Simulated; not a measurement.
# YN2O: single-point calculation

- system: YN2O (P6₃/mmc, 8 atoms in the cell)
- method: DFT PBE, scalar-relativistic, plane waves, PAW, spin-polarised

The structure was made by a generator, so it may or may not be a known phase. Figures and captions count atoms from 1; the log counts them from 0 in places.

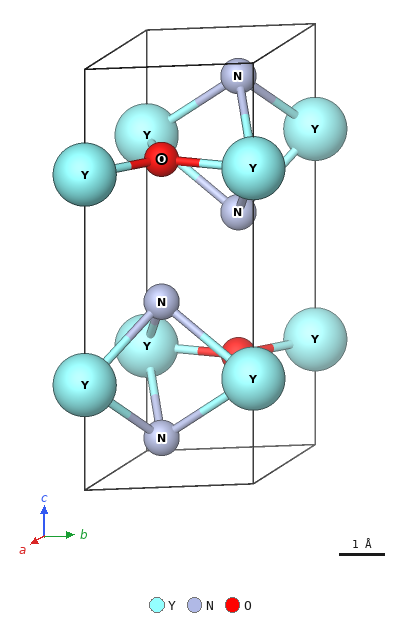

Fig. 1: The structure as given in the input (ball-and-stick view of the cell of the calculation, seen slightly off an axis). An atom can appear more than once, as a periodic image.

**Input**
```yaml
crystal:
  lattice:
    - [3.7995111427, 0.0, 0.0]
    - [-1.8997555713, 3.2904731715, 0.0]
    - [0.0, 0.0, 9.6699620832]
  atoms:
    - { symbol: "Y", position: [0.0, 0.0, 0.75] }
    - { symbol: "Y", position: [0.0, 0.0, 0.25] }
    - { symbol: "N", position: [0.6666666667, 0.3333333333, 0.4117730419], spin: 2.26 }
    - { symbol: "N", position: [0.3333333333, 0.6666666667, 0.5882269581], spin: 2.26 }
    - { symbol: "N", position: [0.3333333333, 0.6666666667, 0.9117730419], spin: 2.26 }
    - { symbol: "N", position: [0.6666666667, 0.3333333333, 0.0882269581], spin: 2.26 }
    - { symbol: O, position: [0.6666666667, 0.3333333333, 0.75], spin: 0.51 }
    - { symbol: O, position: [0.3333333333, 0.6666666667, 0.25], spin: 0.51 }
basis:
  ecutwfc: 420
kpoints:
  mp_grid: { grid: [6, 6, 2] }
hamiltonian:
  xc: pbe
scf:
  occupations: { method: gaussian, width: 0.2 }
  lower_state_search: "off"
output:
  forces: true
  stress: true
  eigenvalues: true
  populations: true
magnetization:
  spin_polarized: true
```

Launched with:
```bash
dft run input.yaml --threads 1 --pin off --max-ram 2560MiB --backend cpu --events-out ev --progress --plain --runs-dir out
```

**Output**
```
Engine: dft, x86_64-unknown-linux-gnu
Pseudopotentials: kind: paw
Pseudopotential: Y, paw, valence charge 11, recommended cutoff 420 eV (normal), Y.paw
Pseudopotential: N, paw, valence charge 5, recommended cutoff 420 eV (normal), N.paw
Pseudopotential: O, paw, valence charge 6, recommended cutoff 420 eV (normal), O.paw
Functional definition: PBE
  parameter kappa = 0.804
  parameter beta = 0.06672455060314922
  exchange = pbe_x(kappa = kappa, mu = beta*pi^2/3)
  correlation = pbe_c(beta = beta)
Crystal: 8 atoms, lattice volume = 120.896 Å³
Basis set: ecut = 420 eV, 2373 PW (Γ), exchange–correlation on 54×54×144 points (8 copies of the dense FFT grid, shifted against one another)
Bands: 41, of which v1, the nominal top of the filled ones, is band 27 counted from 1 (26 counted from 0)
Symmetry: 24 space group operations
Space group: P63/mmc (ITA 194), of the structure as read, at distance tolerance 4.9e-5 Å
Magnetic group: BNS 194.263 (UNI 1493), of the structure as read, at distance tolerance 4.9e-5 Å
k-points: 14 of 72
Non-local potential: Y, projectors of the file, l = 0: 3, l = 1: 2, l = 2: 2, l = 3: 1
Non-local potential: N, projectors of the file, l = 0: 2, l = 1: 2, l = 2: 1
Non-local potential: O, projectors of the file, l = 0: 2, l = 1: 2, l = 2: 1
PAW form: soft (Blöchl's): semilocal exchange-correlation on the pseudo side does not see the compensation charge
PAW one-centre angular grid: Y, 590 points (default); XC on 64 Gauss nodes
PAW one-centre angular grid: N, 110 points (default); XC on 64 Gauss nodes
PAW one-centre angular grid: O, 110 points (default); XC on 64 Gauss nodes
Initial density: superposition of atomic densities (chi_scale 0.1, normalization cell, long waves kept (reshape's long-wave potential 0.00 eV rms))
Starting moments: Σ|m| = 10.06 μB on 6 of 8 sites
Initial wavefunctions: pseudopotential atomic-orbital guess
Functional: x = pbe(κ = 0.804, μ = 0.2195149727645171), c = pbe(β = 0.06672455060314922)
SCF iter   1: F=—  HF=-10358.459371 eV  |F-HF|=—  |Δ(HF+E_count)|=         —  Δρ=2.09e-2 (↑1.82e-2 ↓2.09e-2)  dr2=2.06e0  dr2_m=1.20e-1  M=9.984 μB ∫|m|=9.992 μB  β_m=0.30  ethr=3.10e-3  ⟨swp⟩=5.6  Hψ=4458  notcnv=0
preconditioner: auto → Kerker (q_TF=auto, 2.385 Å⁻¹)  [metal: Δε(μ)=0.026 eV  Ē_g=14.062 eV  σ=0.200 eV  W_gap=0.07  n_scr=36 (ndim 8)  ℏωp=23.9 eV  f_vac=0.000  D(μ)=3.40/eV (n_scr^D=24)]
spin=Collinear: Kerker preconditioning applied to the charge; magnetization (m = ρ↑ − ρ↓) channel mixes plain (no charge-response kernel on spin).
SCF iter   2: F=—  HF=-10358.392972 eV  |F-HF|=—  |Δ(HF+E_count)|=   6.64e-2  Δρ=1.56e-2 (↑1.41e-2 ↓1.56e-2)  dr2=1.36e0  dr2_m=6.56e-2  M=9.989 μB ∫|m|=9.999 μB  β_m=0.30  ethr=3.10e-3  ⟨swp⟩=1.0  Hψ=1372  notcnv=0  defer=2
SCF iter   3: F=—  HF=-10358.089895 eV  |F-HF|=—  |Δ(HF+E_count)|=   3.03e-1  Δρ=8.15e-3 (↑8.15e-3 ↓6.25e-3)  dr2=1.10e-1  dr2_m=3.37e-2  M=9.986 μB ∫|m|=10.000 μB  β_m=1.00  ethr=2.52e-3  ⟨swp⟩=2.0  Hψ=1964  notcnv=0  defer=7
SCF iter   4: F=—  HF=-10358.120490 eV  |F-HF|=—  |Δ(HF+E_count)|=   3.06e-2  Δρ=3.70e-3 (↑3.70e-3 ↓2.73e-3)  dr2=5.52e-2  dr2_m=2.65e-3  M=9.992 μB ∫|m|=10.014 μB  β_m=1.00  ethr=2.04e-4  ⟨swp⟩=2.1  Hψ=1893  notcnv=0  defer=101
SCF iter   5: F=—  HF=-10358.131953 eV  |F-HF|=—  |Δ(HF+E_count)|=   1.15e-2  Δρ=2.04e-3 (↑2.04e-3 ↓1.52e-3)  dr2=1.63e-2  dr2_m=3.10e-4  M=9.994 μB ∫|m|=10.018 μB  β_m=0.30  ethr=1.02e-4  ⟨swp⟩=2.3  Hψ=1463  notcnv=0  defer=101
Mixer restart at iter 5: flushing history
spin-set hold released at iteration 5 (site moments contracting): the magnetisation degrees of freedom join the quasi-Newton model from the next iteration; the mixer history was flushed
SCF iter   6: F=—  HF=-10358.141450 eV  |F-HF|=—  |Δ(HF+E_count)|=   9.50e-3  Δρ=1.36e-3 (↑1.36e-3 ↓1.24e-3)  dr2=8.60e-3  dr2_m=4.50e-4  M=9.994 μB ∫|m|=10.018 μB  β_m=0.64  ethr=3.01e-5  ⟨swp⟩=1.0  Hψ=1039  notcnv=0  defer=101
SCF iter   7: F=—  HF=-10358.154397 eV  |F-HF|=—  |Δ(HF+E_count)|=   1.29e-2  Δρ=1.12e-3 (↑1.06e-3 ↓1.12e-3)  dr2=6.85e-3  dr2_m=4.55e-5  M=9.996 μB ∫|m|=10.020 μB  β_m=0.58  ethr=1.59e-5  ⟨swp⟩=2.0  Hψ=1502  notcnv=0  defer=101
SCF iter   8: F=—  HF=-10358.154379 eV  |F-HF|=—  |Δ(HF+E_count)|=   1.76e-5  Δρ=4.44e-4 (↑3.00e-4 ↓4.44e-4)  dr2=1.14e-3  dr2_m=5.28e-5  M=9.995 μB ∫|m|=10.019 μB  β_m=0.79  ethr=1.27e-5  ⟨swp⟩=2.0  Hψ=1314  notcnv=0  defer=101
SCF iter   9: F=—  HF=-10358.154943 eV  |F-HF|=—  |Δ(HF+E_count)|=   5.64e-4  Δρ=1.15e-4 (↑8.93e-5 ↓1.15e-4)  dr2=1.00e-4  dr2_m=1.68e-6  M=9.996 μB ∫|m|=10.019 μB  β_m=0.79  ethr=2.11e-6  ⟨swp⟩=2.0  Hψ=1515  notcnv=0  defer=102
SCF iter  10: F=—  HF=-10358.154968 eV  |F-HF|=—  |Δ(HF+E_count)|=   2.49e-5  Δρ=4.37e-5 (↑3.02e-5 ↓4.37e-5)  dr2=5.39e-6  dr2_m=6.19e-7  M=9.995 μB ∫|m|=10.019 μB  β_m=0.90  ethr=1.86e-7  ⟨swp⟩=2.0  Hψ=1560  notcnv=0  defer=102
SCF iter  11: F=—  HF=-10358.154833 eV  |F-HF|=—  |Δ(HF+E_count)|=   1.35e-4  Δρ=8.77e-6 (↑7.84e-6 ↓8.77e-6)  dr2=3.74e-7  dr2_m=6.02e-9  M=9.995 μB ∫|m|=10.018 μB  β_m=0.95  ethr=9.98e-9  ⟨swp⟩=2.2  Hψ=1750  notcnv=0  defer=102
SCF iter  12: F=-10358.154833 eV  HF=-10358.154833 eV  |F-HF|=2.90e-8  |Δ(HF+E_count)|=   2.52e-7  Δρ=3.52e-6 (↑2.75e-6 ↓3.52e-6)  dr2=5.55e-8  dr2_m=2.26e-9  M=9.995 μB ∫|m|=10.018 μB  ethr=1.85e-10  ⟨swp⟩=9.9  Hψ=4439  notcnv=0
SCF 1 converged in 12 iterations: F = -10358.154833 eV  dr2 = 5.55e-8
  greatest PAW one-centre occupation: 0.993 electrons in one spin orbital (limit 2), on the Y atom at site 1 (counted from 0), in its partial waves of l = 0
```

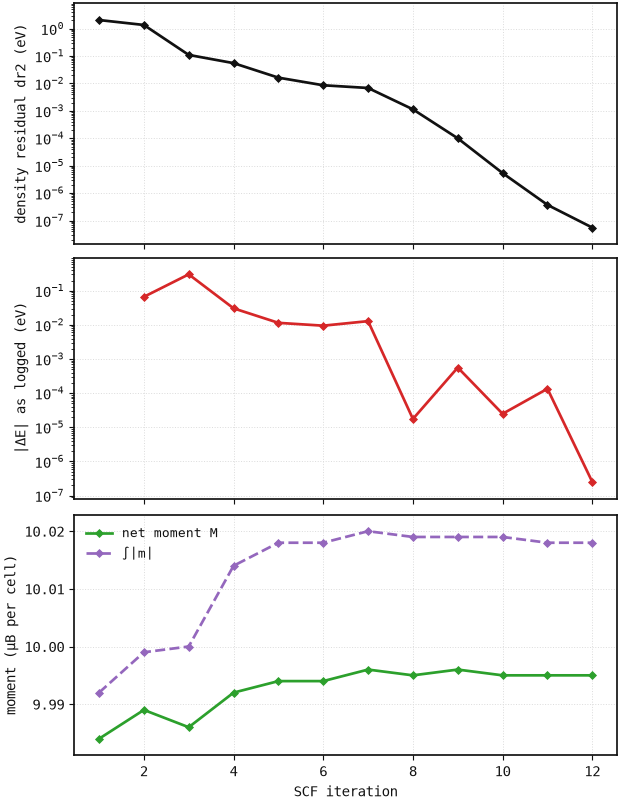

Fig. 2: Convergence of the self-consistent field: density residual dr2, size of the energy change and magnetic moment against the SCF iteration. The residual falls at every step. The net moment stays at 10.0 μB per cell.

```
SCF converged after 12 iterations
Magnetization: 9.9954 μB (31.9977 up, 22.0023 down)
Absolute magnetization: 10.0184 μB (∫|ρ↑−ρ↓|, with the PAW one-centre terms)
Spin contamination: 0.0602 ħ² per cell (⟨S²⟩ above its minimum at these occupations)
Per-site moments (μB) at R_I (Å): [(0.033383271448142106, 0.904880122168033), (0.03338327144814192, 0.904880122168033), (2.0559829152505427, 1.111398716199681), (2.055982915250543, 1.1113987161996812), (2.0559829152505418, 1.111398716199681), (2.055982915250542, 1.111398716199681), (0.4621228208870652, 0.904880122168033), (0.46212282088706524, 0.904880122168033)]
Free energy (F): -10358.154833 eV
Harris-Foulkes:  -10358.154833 eV  (|F-HF|=2.90e-8)
Internal energy: -10358.093578 eV  (E = F + TS)
E sigma→0 (E₀):  -10358.124206 eV
Entropy (-TS):   -0.061255 eV (-7.657 meV/atom)
Fermi energy:    5.891645 eV
--- Per-component energies (eV) ---
  E_band       = -315.206287
  E_kinetic    = 1447.614150
  E_local      = -2929.238790  (includes V_loc(G=0)·N_el)
  E_nonlocal   = 387.669072
  E_hartree    = 954.420133
  E_xc         = -725.226933
  E_vxc        = -878.785448  (∫ρ·V_xc dr)
  E_paw        = -6472.564329  (= ΣΔE_a)
  E_vpaw       = -251.313071  (= ΣTr[D̂ρ^β])
  E_aug_tail   = 0.005260  (compensation charges beyond the density's cutoff)
  E_ewald      = -3020.772141
  E_smearing   = -0.061255  (= −TS)
  E_closure    = 0.000000  (closes the sum)
  Σ components = -10358.154833   (vs F -10358.154833, Δ=0.00e0)
--- Forces (eV/Å), atoms counted from 1 ---
  atom   1  Y      0.00000000     0.00000000     0.00000000
  atom   2  Y     -0.00000000     0.00000000     0.00000000
  atom   3  N      0.00000000     0.00000000     0.00461262
  atom   4  N      0.00000000    -0.00000000    -0.00461262
  atom   5  N     -0.00000000    -0.00000000     0.00461262
  atom   6  N      0.00000000     0.00000000    -0.00461262
  atom   7  O     -0.00000000    -0.00000000     0.00000000
  atom   8  O     -0.00000000     0.00000000     0.00000000
  max |Σ_I F_I| component: 3.93e-17 eV/Å
--- Stress (GPa, compression-positive) ---
        0.032406      -0.000000      -0.000000
       -0.000000       0.032406       0.000000
       -0.000000       0.000000       0.129940
  P = ⅓ Tr σ = 0.0649 GPa (0.649 kbar)
--- Band table (eV; the first three rows and the last of 28) ---
  k-point 0 ↑: bands = ["-35.1340", "-35.1337", "-15.3411", "-15.3149", "-15.0104", "-15.0104", "-15.0096", "-15.0096", "-11.4566", "-11.4041", "-8.1048", "-8.0065", "-7.1173", "-6.9037", "1.7610", "1.7610", "1.9239", "1.9239", "2.6577", "3.3808", "3.5445", "3.7390", "3.7390", "3.9167", "4.2626", "4.3486", "4.3486", "4.6033", "4.6033", "5.0906", "5.0906", "5.6793", "9.9139", "10.4937", "11.3580", "11.3580", "11.5307", "11.5307", "13.7134", "13.7862", "14.8084"]
  k-point 1 ↑: bands = ["-35.1339", "-35.1339", "-15.3280", "-15.3280", "-15.0100", "-15.0100", "-15.0100", "-15.0100", "-11.4304", "-11.4304", "-8.0605", "-8.0605", "-7.0059", "-7.0059", "1.8369", "1.8369", "1.8369", "1.8369", "3.0211", "3.0211", "3.5288", "3.5288", "3.9745", "3.9745", "3.9745", "3.9745", "4.9211", "4.9211", "4.9211", "4.9211", "5.1551", "5.1551", "10.2131", "10.2131", "11.4429", "11.4429", "11.4429", "11.4429", "13.7633", "13.7633", "14.8395"]
  k-point 2 ↑: bands = ["-35.1251", "-35.1248", "-15.3157", "-15.3107", "-15.3064", "-15.2929", "-15.0381", "-15.0371", "-11.0718", "-11.0348", "-8.0793", "-7.9619", "-7.2116", "-6.9855", "1.5379", "1.9658", "2.0160", "2.2153", "2.7855", "3.3628", "3.5017", "3.5397", "3.5432", "3.5534", "4.1135", "4.3564", "4.4728", "4.5987", "4.9585", "4.9816", "5.1038", "5.5272", "10.1292", "10.7948", "11.4849", "11.7400", "11.7505", "11.8395", "13.9193", "13.9470", "14.1537"]
  k-point 13 ↓: bands = ["-35.0558", "-35.0558", "-15.7798", "-15.7798", "-15.2480", "-15.2480", "-15.1754", "-15.1754", "-9.4054", "-9.4054", "-4.3790", "-4.3790", "-4.2703", "-4.2703", "2.8627", "2.8627", "3.0510", "3.0510", "4.4207", "4.4207", "5.4720", "5.4720", "5.9534", "5.9534", "6.2513", "6.2513", "7.5316", "7.5316", "7.8311", "7.8311", "8.0631", "8.0631", "12.1482", "12.1482", "12.1676", "12.1676", "12.8074", "12.8074", "13.3797", "13.3797", "13.7405"]
--- Löwdin populations: 8 sites ---
  site symbol       q [e]    m [muB]
     0      Y      9.9282     0.0206
     1      Y      9.9282     0.0206
     2      N      5.2344     2.2483
     3      N      5.2344     2.2483
     4      N      5.2344     2.2483
     5      N      5.2344     2.2483
     6      O      6.5357     0.4799
     7      O      6.5357     0.4799
  spilling = 0.002492 (of n_electrons = 54.000000)
```

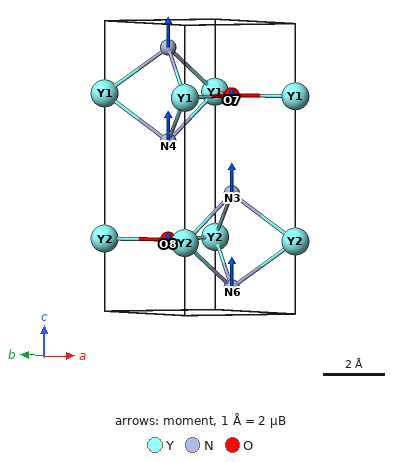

Fig. 3: Magnetic moments of the sites as blue arrows (ball-and-stick view of the cell of the calculation, seen at an oblique angle; atoms are numbered from 1 in the order of the input); small moments hardly show. The run is collinear, so the axis drawn is arbitrary. Site moments: all 4 N atoms (2.06 μB); O7, O8 (0.46 μB). They are counted near the atoms and needn't add up to the moment of the cell.

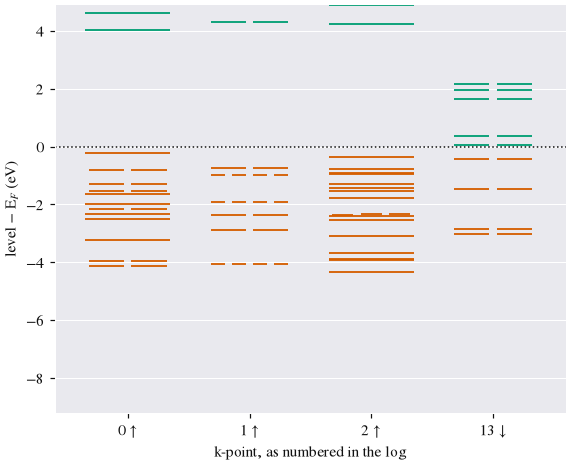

Fig. 4: Kohn–Sham levels near the Fermi level (dotted) at the few k-points that the log prints; levels within 0.02 eV of each other stand side by side. The system is metallic on the full mesh.

**Summary**

```tsv
quantity	value
outcome	converged
space group (tolerance 0.01 Å)	P6₃/mmc (194)
electrons treated	54
free energy	−10358.1548 eV
Fermi energy	5.892 eV
gap on the k-point mesh	none (metallic)
net moment of the cell	10.00 μB
integrated absolute moment	10.02 μB
pressure	0.06 GPa
largest force (length of the vector)	0.005 eV/Å
hardware	1 thread of Intel Xeon @ 2.50GHz (Skylake/Cascade Lake), 189 GiB of memory available, shared host
wall time	17 s
peak memory	0.47 GiB
```
